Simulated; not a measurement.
**Energy of TaN along an even scaling of the cell**

System: TaN (2 atoms in the cell).
Method: DFT r2SCAN, scalar-relativistic, plane waves, PAW, spin-polarised.

The 6 runs differ only in the geometry, by an even scaling of the cell at fixed fractional positions. The structure derives from an entry of the Crystallography Open Database.

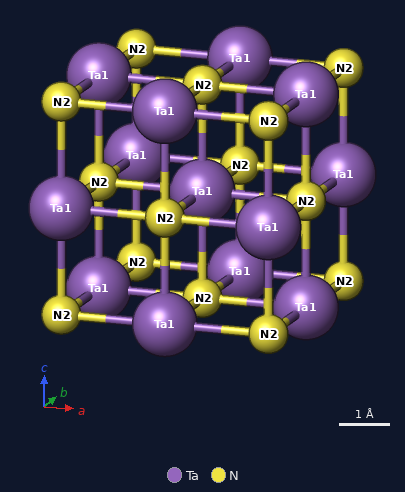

Figure 1. The structure of run 4 (ball-and-stick view of the cell 4 times as large as that of the calculation, set on its symmetry axes, seen slightly off an axis; atoms are numbered from 1 in the order of the input). An atom can appear more than once, as a periodic image.

## Input of run 4
```yaml
crystal:
  lattice:
    - [0.0, 2.2123906329, 2.2123906329]
    - [2.2123906329, 0.0, 2.2123906329]
    - [2.2123906329, 2.2123906329, 0.0]
  atoms:
    - { symbol: Ta, position: [0.5, 0.5, 0.5], spin: 0.05 }
    - { symbol: "N", position: [0.0, 0.0, 0.0] }
basis:
  ecutwfc: 500
  ecutrho_ratio: 4
kpoints:
  mp_grid: { grid: [10, 10, 10] }
hamiltonian:
  xc: r2scan
scf:
  occupations: { method: gaussian, width: 0.05 }
output:
  forces: true
  stress: true
  eigenvalues: true
  populations: true
magnetization:
  spin_polarized: true
```

Command:
```bash
dft run input.yaml --threads 4 --pin off --max-ram 8192MiB --backend cpu --events-out ev --progress --plain --runs-dir out
```

Run 3 differs from it as follows:
```diff
-    - [0.0, 2.2123906329, 2.2123906329]
-    - [2.2123906329, 0.0, 2.2123906329]
-    - [2.2123906329, 2.2123906329, 0.0]
+    - [0.0, 2.19783501, 2.19783501]
+    - [2.19783501, 0.0, 2.19783501]
+    - [2.19783501, 2.19783501, 0.0]
```

## Results, with one run withheld

| run | volume per atom (Å³) | free energy per atom, from the lowest run given (meV) | pressure (GPa) |
| --- | --- | --- | --- |
| 1 | 10.192 | 15.64 | 15.74 |
| 2 | 10.404 | 0.38 | 7.45 |
| 3 | 10.617 | ? | ? |
| 4 | 10.829 | 0.00 | −6.66 |
| 5 | 11.011 | 10.53 | −11.83 |
| 6 | 11.041 | 12.87 | −12.66 |

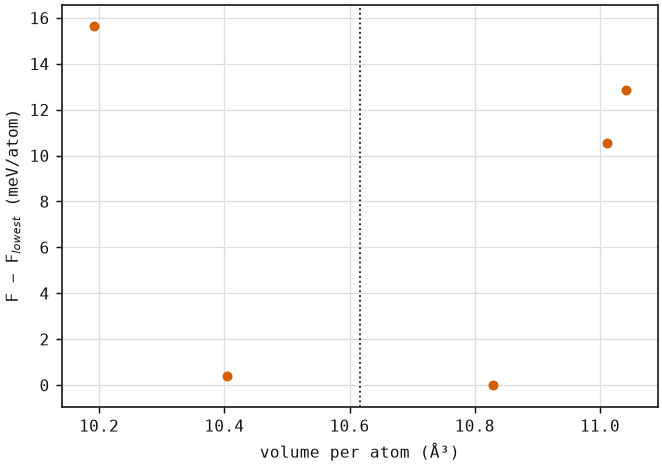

Figure 2. Free energy per atom of the runs given; the dotted line marks run 3.

Estimate the energy of run 3 from the others.

A cubic polynomial in V^(−2/3) (the Birch–Murnaghan form), fitted to the 5 runs given, misses them by at most 0.03 meV per atom. With x = V^(−2/3) − 0.20612 Å⁻², it reads F = −4.0064 − 1092.4 x + 6.1128e+05 x² + 5.6845e+05 x³ (meV per atom). At run 3 it gives −4.49 meV per atom, and the run itself gives −4.49. The slope of the fit gives a pressure −dF/dV of 0.00 GPa there, and the run prints 0.01 GPa. The fit has its minimum at 10.617 Å³ per atom, where V d²F/dV² gives 352 GPa: the bulk modulus at this level, since symmetry fixes the shape and the positions.

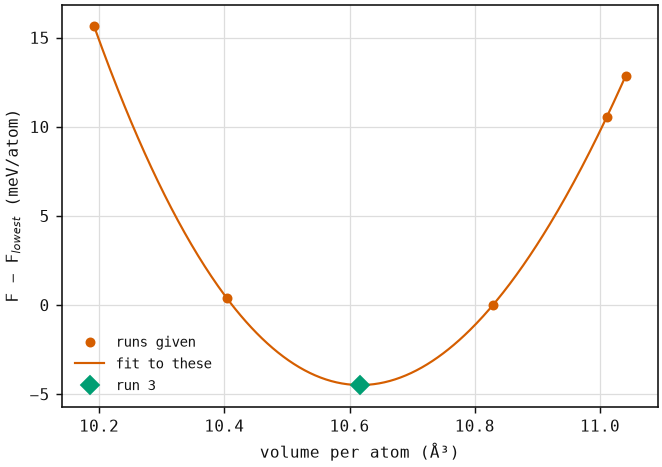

Figure 3. The fit and the withheld run.

## Output, shortened to warnings, some set-up lines, iterations and results (run 3)
```
WARN: the starting moments were not kept: the SCF closed with an absolute magnetisation of 4.4e-6 μB, where they sum to 0.05 μB in size (1 site). That is at most 0.1 of that sum. Measured as dr2_m measures the in/out step, that magnetisation stands 3.9e-12 eV from none, at or under the dr2_threshold of 1.0e-7 eV: it is no larger than a step whose dr2_m would equal this threshold. The system may …
Basis set: ecut = 500 eV, 537 PW (Γ), exchange–correlation on 96×96×96 points (64 copies of the dense FFT grid, shifted against one another)
Symmetry: 48 space group operations
k-points: 47 of 1000
Initial density: superposition of atomic densities (chi_scale 0.1, normalization cell, long waves kept (reshape's long-wave potential 0.00 eV rms))
[...]
SCF iter   1: F=—  HF=-10331.022825 eV  |F-HF|=—  |Δ(HF+E_count)|=         —  Δρ=2.95e-2 (↑2.95e-2 ↓2.91e-2)  dr2=7.51e-1  dr2_τ=6.24e-2  dr2_m=1.54e-4  M=0.020 μB ∫|m|=0.020 …
SCF iter   2: F=—  HF=-10330.965302 eV  |F-HF|=—  |Δ(HF+E_count)|=   5.75e-2  Δρ=1.67e-2 (↑1.67e-2 ↓1.66e-2)  dr2=9.11e-2  dr2_τ=9.24e-3  dr2_m=5.45e-5  M=0.016 μB ∫|m|=0.017 …
SCF iter   3: F=—  HF=-10331.005389 eV  |F-HF|=—  |Δ(HF+E_count)|=         —  Δρ=1.17e-2 (↑1.17e-2 ↓1.17e-2)  dr2=3.65e-2  dr2_τ=1.59e-3  dr2_m=6.15e-5  M=0.005 μB ∫|m|=0.005 …
SCF iter   4: F=—  HF=-10331.033755 eV  |F-HF|=—  |Δ(HF+E_count)|=   2.84e-2  Δρ=8.15e-3 (↑8.14e-3 ↓8.15e-3)  dr2=1.78e-2  dr2_τ=7.00e-4  dr2_m=2.92e-5  M=0.003 μB ∫|m|=0.004 …
SCF iter   5: F=—  HF=-10331.067213 eV  |F-HF|=—  |Δ(HF+E_count)|=   3.35e-2  Δρ=8.31e-4 (↑7.75e-4 ↓8.31e-4)  dr2=3.29e-4  dr2_τ=8.45e-6  dr2_m=3.39e-7  M=-0.000 μB …
[... 5 lines ...]
SCF iter  11: F=—  HF=-10331.067734 eV  |F-HF|=—  |Δ(HF+E_count)|=   6.24e-8  Δρ=4.24e-6 (↑4.24e-6 ↓3.09e-6)  dr2=3.06e-9  dr2_τ=2.16e-10  dr2_m=1.02e-9  M=0.000 μB …
SCF iter  12: F=—  HF=-10331.067734 eV  |F-HF|=—  |Δ(HF+E_count)|=   1.13e-8  Δρ=1.53e-6 (↑1.53e-6 ↓1.04e-6)  dr2=3.20e-10  dr2_τ=1.97e-10  dr2_m=7.04e-11  M=0.000 μB …
SCF iter  13: F=—  HF=-10331.067734 eV  |F-HF|=—  |Δ(HF+E_count)|=  6.42e-10  Δρ=6.41e-7 (↑6.41e-7 ↓5.97e-7)  dr2=6.52e-11  dr2_τ=1.55e-11  dr2_m=2.94e-11  M=0.000 μB …
SCF iter  14: F=-10331.067734 eV  HF=-10331.067734 eV  |F-HF|=2.55e-11  |Δ(HF+E_count)|=  2.58e-10  Δρ=2.44e-7 (↑2.44e-7 ↓2.41e-7)  dr2=6.13e-12  dr2_τ=5.22e-13  …
SCF 1 converged in 14 iterations: F = -10331.067734 eV  dr2 = 6.13e-12
WARN: the starting moments were not kept: the SCF closed with an absolute magnetisation of 4.4e-6 μB, where they sum to 0.05 μB in size (1 site). That is at most 0.1 of that sum. Measured as dr2_m measures the in/out step, that magnetisation stands 3.9e-12 eV from none, at or under the …
this state was not tested for a lower state beside it, because the mixer in use, unlike msr1, does not test its closes by its own steps (another_mixer; see scf.mixing.algorithm and scf.lower_state_search)
SCF converged after 14 iterations
Magnetization: 0.0000 μB (9.0000 up, 9.0000 down)
Absolute magnetization: 0.0000 μB (∫|ρ↑−ρ↓|, with the PAW one-centre terms)
Spin contamination: 0.0000 ħ² per cell (⟨S²⟩ above its minimum at these occupations)
Per-site moments (μB) at R_I (Å): [(1.8487115143636412e-6, 0.906606941625), (4.400382150409855e-7, 0.906606941625)]
Free energy (F): -10331.067734 eV
Harris-Foulkes:  -10331.067734 eV  (|F-HF|=2.55e-11)
Internal energy: -10331.066564 eV  (E = F + TS)
E sigma→0 (E₀):  -10331.067149 eV
Entropy (-TS):   -0.001170 eV (-0.585 meV/atom)
Fermi energy:    21.843201 eV
--- Per-component energies (eV) ---
  E_band       = -59.521775
  E_kinetic    = 503.099895
  E_local      = -583.192383  (includes V_loc(G=0)·N_el)
[...]
```

Warnings of the run: some starting moments were not kept; the state was not tested for a lower one. Spin–orbit coupling is left out, which matters for Ta.

Run times: 6 timed runs behind this (r2SCAN single point; inputs of 2 atoms) took 1.8 to 1.9 s of wall time each (median 1.8 s), on 4 threads of Arm Neoverse V2. The hosts were shared, so the times are rough. The program was a development build.
